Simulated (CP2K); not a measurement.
**O3 (ozone) at RM1**

Aim: the energy difference between two shapes of O3 (ozone) at RM1, from 2 runs. 

The calculation is run with CP2K 2026.2.

2 further runs of the same task are left out: 1 that didn't finish, 1 set aside as unsound or not needed.

**The experiment to reproduce.**

NIST CCCBDB quotes, for the gas: dipole moment 0.53 D.

The results are compared with them further down.

**1. Starting point**

O3 has 3 atoms, charge 0, and is taken as a singlet. SMILES: `O=[O+][O-]`. The shape is that of a PBE0-D4/def2-TZVP optimisation.

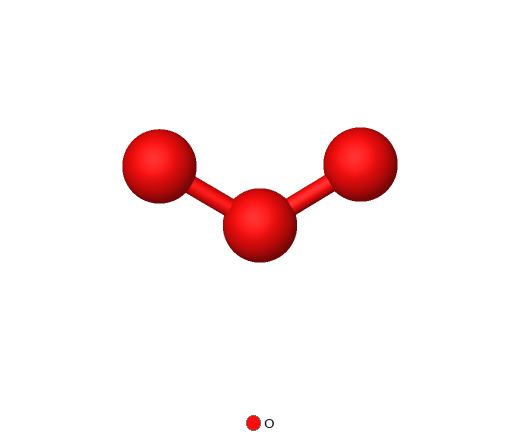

Viewed from a chosen angle; oxygen red.

**2. Energy and forces at RM1**

Contents of qs.inp:

```
&FORCE_EVAL
  METHOD QS
  &DFT
    &QS
      METHOD RM1
      EPS_DEFAULT 1.0E-10
      &SE
        &COULOMB
          CUTOFF [angstrom] 50
          RC_RANGE [angstrom] 0
        &END
        &EXCHANGE
          CUTOFF [angstrom] 50
          RC_RANGE [angstrom] 0
        &END
      &END
    &END
    &POISSON
      PERIODIC NONE
      POISSON_SOLVER ANALYTIC
    &END
    &SCF
      SCF_GUESS ATOMIC
      EPS_SCF 1.0E-06
      MAX_SCF 150
      ADDED_MOS 2
      &DIAGONALIZATION
        ALGORITHM STANDARD
      &END
      &MIXING
        METHOD DIRECT_P_MIXING
        ALPHA 0.4
      &END
    &END
    &PRINT
      &MOMENTS
        PERIODIC F
        REFERENCE COM
        MAX_MOMENT 1
      &END
      &MO ON
        ENERGIES T
        OCCUPATION_NUMBERS T
        NDIGITS 6
        &EACH
          QS_SCF 0
        &END
        ADD_LAST NUMERIC
      &END
      &HIRSHFELD OFF
      &END
    &END
  &END
  &SUBSYS
    &CELL
      ABC 17.5 17.4 16.7
      PERIODIC NONE
    &END
    &COORD
      O      0.848700    -0.535900     0.409500
      O     -0.228900    -0.317600    -0.159400
      O     -0.619800     0.853500    -0.250100
    &END
    &TOPOLOGY
      &CENTER_COORDINATES
      &END
    &END
  &END
  &PRINT
    &FORCES ON
    &END
  &END
&END

&GLOBAL
  PROJECT qs
  RUN_TYPE ENERGY_FORCE
  PRINT_LEVEL MEDIUM
&END
```

Started as:

```bash
OMP_NUM_THREADS=1 cp2k.psmp qs.inp > qs.out
```

Log:

```text
CP2K| version string:                                       CP2K version 2026.2
 CP2K| Input file name                                                    qs.inp

 GLOBAL| Basis set file name                                           BASIS_SET
 GLOBAL| Potential file name                                           POTENTIAL
 GLOBAL| Coordinate file name                                      __STD_INPUT__
 GLOBAL| Method name                                                        CP2K
 GLOBAL| Project name                                                         qs
 GLOBAL| Run type                                                   ENERGY_FORCE
 GLOBAL| FFT library                                                       FFTW3
 GLOBAL| Diagonalization library                                       ScaLAPACK
 GLOBAL| Global print level                                               MEDIUM
 GLOBAL| Total number of message passing processes                             1
 GLOBAL| Number of threads for this process                                    1
 GLOBAL| CPU model name                                                  UNKNOWN

 CELL| Volume [angstrom^3]:                                          5085.150000
 CELL| Vector a [angstrom]:      17.500     0.000     0.000   |a| =    17.500000
 CELL| Vector b [angstrom]:       0.000    17.400     0.000   |b| =    17.400000
 CELL| Vector c [angstrom]:       0.000     0.000    16.700   |c| =    16.700000
 CELL| Angle (b,c), alpha [degree]:                                    90.000000
 CELL| Angle (a,c), beta  [degree]:                                    90.000000
 CELL| Angle (a,b), gamma [degree]:                                    90.000000
 CELL| Numerically orthorhombic:                                             YES
 CELL| Periodicity                                                          NONE

 GENERATE|  Preliminary Number of Bonds generated:                             0
 GENERATE|  Achieved consistency in connectivity generation.

                                   2008 - 2015

 SEMIEMPIRICAL|                             Coulomb Integral cutoff/taper values
 SEMIEMPIRICAL| Cutoff [a.u.]                                             94.486
 SEMIEMPIRICAL| Taper  [a.u.]                                             94.486
 SEMIEMPIRICAL| Range  [a.u.]                                              0.000

 SEMIEMPIRICAL|                            Exchange Integral cutoff/taper values
 SEMIEMPIRICAL| Cutoff [a.u.]                                             94.486
 SEMIEMPIRICAL| Taper  [a.u.]                                             94.486
 SEMIEMPIRICAL| Range  [a.u.]                                              0.000

 ATOMIC KIND INFORMATION

  1. Atomic kind: O                                     Number of atoms:       3

     Orbital Basis Set                                             Oxygen_STO-6G

       Number of orbital shell sets:                                           2
       Number of orbital shells:                                               2
       Number of primitive Cartesian functions:                               12
       Number of Cartesian basis functions:                                    4
       Number of spherical basis functions:                                    4
       Norm type:                                                              2

     AE Potential information for                                         Oxygen
       Gaussian exponent of the core charge distribution:               3.753049
       Electronic configuration (s p d ...):                       2   4   0   0

 MOLECULE KIND INFORMATION

 All atoms are their own molecule, skipping detailed information

 TOTAL NUMBERS AND MAXIMUM NUMBERS

  Total number of            - Atomic kinds:                                   1
                             - Atoms:                                          3
                             - Shell sets:                                     6
                             - Shells:                                         6
                             - Primitive Cartesian functions:                 36
                             - Cartesian basis functions:                     12
                             - Spherical basis functions:                     12

  Maximum angular momentum of the orbital basis functions:                     1

 MODULE QUICKSTEP: ATOMIC COORDINATES IN ANGSTROM

   Atom Kind Element         X             Y             Z       Z(eff)     Mass
      1    1 O     8      9.484250      8.005300      8.679800   6.0000  15.9994
      2    1 O     8      8.406650      8.223600      8.110900   6.0000  15.9994
      3    1 O     8      8.015750      9.394700      8.020200   6.0000  15.9994

 SCF PARAMETERS         Density guess:                                    ATOMIC
                        --------------------------------------------------------
                        max_scf:                                             150
                        max_scf_history:                                       0
                        max_diis:                                              4
                        --------------------------------------------------------
                        eps_scf:                                        1.00E-06
                        eps_scf_history:                                0.00E+00
                        eps_diis:                                       1.00E-01
                        eps_eigval:                                     1.00E-05
                        --------------------------------------------------------
                        level_shift [a.u.]:                             0.000000
                        added MOs                                         2    0
                        --------------------------------------------------------
                        Mixing method:                           DIRECT_P_MIXING
                        --------------------------------------------------------
                        No outer SCF

 PW_GRID| Information for grid number                                          1
 PW_GRID| Cutoff [a.u.]                                                      1.0
 PW_GRID| spherical cutoff:                                                   NO
 PW_GRID|   Bounds   1             -7       7                Points:          15
 PW_GRID|   Bounds   2             -7       7                Points:          15
 PW_GRID|   Bounds   3             -7       7                Points:          15
 PW_GRID| Volume element (a.u.^3)   10.17         Volume (a.u.^3)     34316.2936
 PW_GRID| Grid span                                                    FULLSPACE

 POISSON| Solver                                                        ANALYTIC
 POISSON| Periodicity                                                       NONE

 Extrapolation method: initial_guess

 Number of electrons:                                                         18
 Number of occupied orbitals:                                                  9
 Number of molecular orbitals:                                                11

 Number of orbital functions:                                                 12
 Number of independent orbital functions:                                     12

 SCF WAVEFUNCTION OPTIMIZATION

  Step     Update method      Time    Convergence         Total energy    Change
  ------------------------------------------------------------------------------
     1 P_Mix/Diag. 0.40E+00    0.0     0.81134776       -31.3975418431 -3.14E+01
     2 P_Mix/Diag. 0.40E+00    0.0     0.49081222       -32.4942957216 -1.10E+00
     3 P_Mix/Diag. 0.40E+00    0.0     0.29596657       -33.2685660010 -7.74E-01
     4 P_Mix/Diag. 0.40E+00    0.0     0.17860753       -33.7772418228 -5.09E-01
     5 P_Mix/Diag. 0.40E+00    0.0     0.10802612       -34.0989665180 -3.22E-01
     6 P_Mix/Diag. 0.40E+00    0.0     0.06557104       -34.2981957831 -1.99E-01
     7 DIIS/Diag.  0.33E-02    0.0     0.06065848       -34.4200807864 -1.22E-01
     8 DIIS/Diag.  0.14E-02    0.0     0.00587838       -34.6068797947 -1.87E-01
     9 DIIS/Diag.  0.16E-02    0.0     0.00532776       -34.6068508675  2.89E-05
    10 DIIS/Diag.  0.17E-02    0.0     0.00392475       -34.6068726921 -2.18E-05
    11 DIIS/Diag.  0.21E-03    0.0     0.00058590       -34.6068856138 -1.29E-05
    12 DIIS/Diag.  0.37E-04    0.0     0.00009580       -34.6068859982 -3.84E-07
    13 DIIS/Diag.  0.19E-04    0.0     0.00005277       -34.6068860141 -1.59E-08
    14 DIIS/Diag.  0.41E-05    0.0     0.00001121       -34.6068860183 -4.18E-09
    15 DIIS/Diag.  0.86E-06    0.0     0.00000248       -34.6068860184 -1.69E-10
    16 DIIS/Diag.  0.11E-06    0.0     0.00000034       -34.6068860184 -7.43E-12

  *** SCF run converged in    16 steps ***

  Core-core repulsion energy [eV]:                            890.03314217582636
  Core Hamiltonian energy [eV]:                             -1557.51851951233357
  Two-electron integral energy [eV]:                         -548.43176438301657
  Electronic energy [eV]:                                   -1831.73440170384197

  Total energy [eV]:                                         -941.70125952801550

  Atomic reference energy [eV]:                               943.86922945429615
  Heat of formation [kcal/mol]:                                49.99457814417428

 MO| EIGENVALUES AND OCCUPATION NUMBERS
 MO|
 MO|  Index      Eigenvalue [a.u.]        Eigenvalue [eV]             Occupation
 MO|      1              -1.547164             -42.100484               2.000000
 MO|      2              -1.331600             -36.234672               2.000000
 MO|      3              -1.086911             -29.576342               2.000000
 MO|      4              -0.777234             -21.149620               2.000000
 MO|      5              -0.724528             -19.715400               2.000000
 MO|      6              -0.700373             -19.058121               2.000000
 MO|      7              -0.484870             -13.193985               2.000000
 MO|      8              -0.474102             -12.900977               2.000000
 MO|      9              -0.452725             -12.319265               2.000000
 MO|     10              -0.097110              -2.642508               0.000000
 MO|     11               0.055663               1.514659               0.000000
 MO| Sum:                                                              18.000000
 MO| E(Fermi):           -0.452725 a.u.        -12.319265 eV
 MO| Band gap:            0.355614 a.u.          9.676757 eV

 POPULATION ANALYSIS

  # Atom   Element   Kind        Atomic population                    Net charge
       1      O         1                 6.219527                     -0.219527
       2      O         1                 5.560954                      0.439046
       3      O         1                 6.219519                     -0.219519
 # Total charge                          18.000000                     -0.000000

 SE_DIPOLE| Dipole type                                             non-periodic
 SE_DIPOLE| Moment [a.u.]           0.23253433       0.32261726       0.16192817
 SE_DIPOLE| Moment [Debye]          0.59104327       0.82001121       0.41158030
 SE_DIPOLE| Derivative [a.u.]       0.00000000       0.00000000       0.00000000

 ENERGY| Total FORCE_EVAL ( QS ) energy [hartree]            -34.606886018445614

 FORCES| Atomic forces [hartree/bohr]
 FORCES|   Atom     x               y               z               |f|
 FORCES|      1 -9.26185603E-02  2.99305003E-02 -4.77133058E-02   1.08400148E-01
 FORCES|      2  4.94516965E-02  6.86068217E-02  3.44360606E-02   9.13137916E-02
 FORCES|      3  4.31668638E-02 -9.85373220E-02  1.32772452E-02   1.08394037E-01
 FORCES| Sum     0.00000000E+00 -4.44089210E-16 -3.33066907E-16
 FORCES| Total atomic force                                       5.55111512E-16

 MEMORY| Estimated peak process memory [MiB]                                 138

 -------------------------------------------------------------------------------
 ----                             MULTIGRID INFO                            ----
 -------------------------------------------------------------------------------
 total grid count     :           156              cutoff [a.u.]            1.00

 -------------------------------------------------------------------------------
 -                                                                             -
 -                                T I M I N G                                  -
 -                                                                             -
 -------------------------------------------------------------------------------
 SUBROUTINE                       CALLS  ASD         SELF TIME        TOTAL TIME
                                MAXIMUM       AVERAGE  MAXIMUM  AVERAGE  MAXIMUM
 CP2K                                 1  1.0    0.004    0.004    0.038    0.038
 qs_forces                            1  2.0    0.000    0.000    0.029    0.029
 qs_energies                          1  3.0    0.000    0.000    0.028    0.028
 scf_env_do_scf                       1  4.0    0.000    0.000    0.027    0.027
 scf_env_do_scf_inner_loop           16  5.0    0.001    0.001    0.027    0.027
 qs_scf_new_mos                      16  6.0    0.000    0.000    0.019    0.019
 calculate_dm_sparse                 16  7.0    0.000    0.000    0.012    0.012
 cp_dbcsr_plus_fm_fm_t               16  8.0    0.000    0.000    0.012    0.012
 dbcsr_multiply_generic              16  9.0    0.001    0.001    0.009    0.009
 rebuild_ks_matrix                   17  6.8    0.000    0.000    0.005    0.005
 build_se_fock_matrix                17  7.8    0.000    0.000    0.005    0.005
 qs_ks_update_qs_env                 16  6.0    0.000    0.000    0.005    0.005
 make_m2s                            32 10.0    0.000    0.000    0.005    0.005
 qs_init_subsys                       1  2.0    0.001    0.001    0.004    0.004
 build_fock_matrix_coulomb           17  8.8    0.001    0.001    0.004    0.004
 -------------------------------------------------------------------------------

 -------------------------------------------------------------------------------
```

It took 0.42 s on 1 thread of Arm Neoverse N1, shared host; peak memory 0.14 GiB.

(Part 1 of 2 ends here.)
